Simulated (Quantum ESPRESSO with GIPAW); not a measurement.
# Reading a static ¹⁹F powder pattern: CClF₃

CClF₃ in the orthorhombic space group Cmc2₁. Shieldings were computed by the GIPAW method with PBEsol in Quantum ESPRESSO, after the atoms had been relaxed in the given cell. The plot shows what one of the F sites, F(1), would give in a powder that doesn't spin, from the shielding tensor alone; couplings to other nuclei are left out, and 2.5 ppm of broadening is added. No reference line is used, so all values count from the isotropic shift.

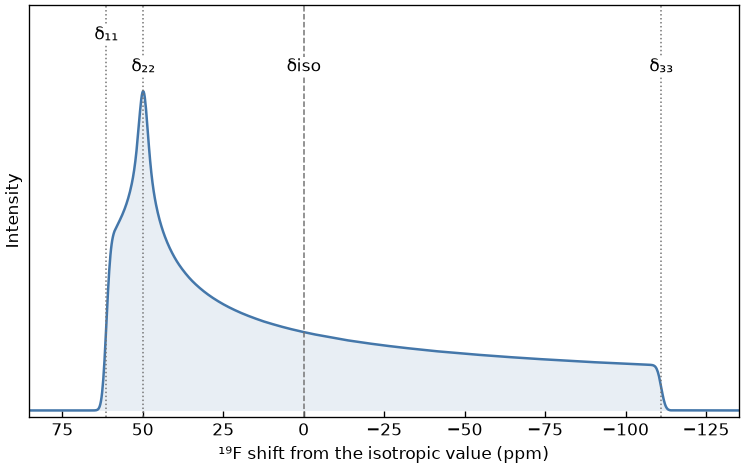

**At which shifts do the tensor's principal values lie?** 61.3, 49.8 and −111.1 ppm: the two ends and the peak between them.

**Where would the line stand under fast magic-angle spinning?** At zero, their mean.

**How large is the span?** 172.4 ppm.

F(1) has one C at 1.34 Å. The structure is taken as given: this run doesn't tell whether it is the form that the compound takes at room conditions.

Wall times in the study that this comes from, which may hold more runs than are used here (PBEsol, CClF3, 10 atoms, k-mesh 3×3×3, cutoff 55 Ry), all on 4 MPI ranks of Arm Neoverse V2, shared host:

| program | run | wall time |
| --- | --- | --- |
| Quantum ESPRESSO's pw.x | SCF | 25 s |
| Quantum ESPRESSO's gipaw.x | NMR shieldings | 3.7 min |

Each time is that of one step. Some steps read the files of earlier runs, which need not all be listed here.

[This study's Quantum ESPRESSO runs used a patched development version (8.0dev).]
